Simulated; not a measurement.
# Al2O (triplet): inputs that go wrong

3 inputs are run for Al2O (triplet) as typed; the log has to tell whether the result can be used and what must change.

Program: an electronic-structure code, Gaussian basis. Level of theory: the settings change from run to run. These are calculated values, not measurements.

40 further runs of the same task are left out: 12 for a known fault of the program, 14 that didn't finish, 14 set aside as unsound or not needed.

## (1) What is computed

The geometry is a PBE0/def2-TZVP stationary point (not a proven minimum).

3 atoms, charge 0, spin multiplicity 3.

Atoms are counted from 1 here; the program's logs count them from 0.

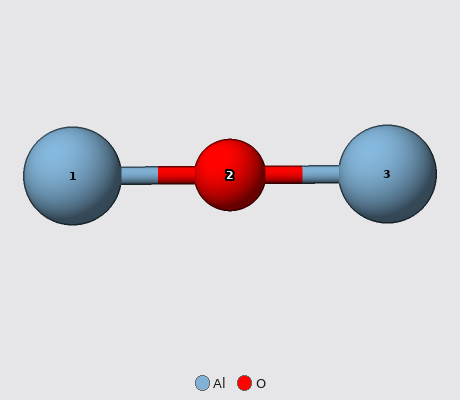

The structure; aluminium light blue, oxygen red; atoms are numbered from 1 in the order of the file.

## (2) Try 1

The input, in.yaml:

```yaml
crystal:
  periodic: [false, false, false]
  atoms:
    - {symbol: Al, position_ang: [0.000000, 0.000000, 1.699100]}
    - {symbol: O, position_ang: [0.000000, 0.000000, 0.000000]}
    - {symbol: Al, position_ang: [0.000000, 0.000000, -1.699100]}
basis:
  gaussian: {orbitals: 6-31G}
magnetization: {spin_polarized: false, initial_magnetization: 2}
correlation: {method: mrci, electrons: outside_noble_gas}
accuracy: high
```

The run is started by

```bash
$ dft run in.yaml --threads 1 --pin off --events-out ev --progress --plain --max-ram 2393MiB
```

What it wrote:

```text
Error: YAML parse error: error: line 10 column 23: unknown variant `mrci`, expected one of mp2, rpa, ccsd, ccsd_t, bccd, bccd_t, ccsdt, ccsdt_q, ccsdt_q_b, ccsdtq, fci, sc_nevpt2, fic_nevpt4_sd, fic_mrcisd_q, fic_mrcisd_q_relaxed
  --> <input>:10:23
   |
 8 |   gaussian: {orbitals: 6-31G}
 9 | magnetization: {spin_polarized: false, initial_magnetization: 2}
10 | correlation: {method: mrci, electrons: outside_noble_gas}
   |                       ^ unknown variant `mrci`, expected one of mp2, rpa, ccsd, ccsd_t, bccd, bccd_t, ccsdt, ccsdt_q, ccsdt_q_b, ccsdtq, fci, sc_nevpt2, fic_nevpt4_sd, fic_mrcisd_q, fic_mrcisd_q_relaxed
11 | accuracy: high
   |
```

Run time: 0.03 s. Hardware: 1 thread of Arm Neoverse V1, shared host.

**Diagnosis.** The run was refused. The method's name isn't one that the program knows. Cure: name one from the list in the message.

## (3) Try 2

The input, in.yaml:

```yaml
crystal:
  periodic: [false, false, false]
  atoms:
    - {symbol: Al, position_ang: [0.000000, 0.000000, 1.699100]}
    - {symbol: O, position_ang: [0.000000, 0.000000, 0.000000]}
    - {symbol: Al, position_ang: [0.000000, 0.000000, -1.699100]}
basis:
  gaussian: {orbitals: cc-pVDZ}
correlation: {method: sc_nevpt2, electrons: outside_noble_gas, active_space: {window: {electrons: 4, orbitals: 4}}}
magnetization: {spin_polarized: true, initial_magnetization: 2}
```

The command is unchanged.

What it wrote:

```text
Error: invalid value for `correlation.active_space`: it starts from restricted Hartree–Fock orbitals; set hamiltonian.xc: hf without magnetization.spin_polarized
```

Run time: 0.03 s. Hardware: 1 thread of Arm Neoverse V1, shared host.

**Diagnosis.** The run was refused. An active space is asked on unrestricted orbitals. Fix: drop spin_polarized: true.

## (4) Try 3

The input, in.yaml:

```yaml
crystal:
  periodic: [false, false, false]
  atoms:
    - {symbol: Al, position_ang: [0.000000, 0.000000, 1.699100]}
    - {symbol: O, position_ang: [0.000000, 0.000000, 0.000000]}
    - {symbol: Al, position_ang: [0.000000, 0.000000, -1.699100]}
basis:
  gaussian: {orbitals: cc-pVDZ}
magnetization: {spin_polarized: false, initial_magnetization: 2}
correlation: {method: ccsd_t, frozen_orbitals: {Al: 20}}
output: {forces: true}
```

The command is unchanged.

What it wrote:

```text
Functional definition: HF
  name "HF"
  cite "Fock, Z. Phys. 61, 126 (1930) doi:10.1007/BF01340294"
  parent pbe
  exchange = exact_x
  correlation = 0
Error: "frozen_orbitals" has no count for O
```

It took 0.03 s on 1 thread of Arm Neoverse V1, shared host.

What is wrong: The run was refused. The frozen-orbital counts are incomplete or too large. To mend it, leave frozen_orbitals out, or give each element a count that its core has.

## (5) Summary

```tsv
try	level	ended	cause	time
1	'mrci'/6-31G	refused	the method's name isn't one that the program knows	0.03 s
2	NEVPT2(4,4)/cc-pVDZ	refused	an active space is asked on unrestricted orbitals	0.03 s
3	CCSD(T) on ROHF/cc-pVDZ	refused	the frozen-orbital counts are incomplete or too large	0.03 s
```

3 refused.
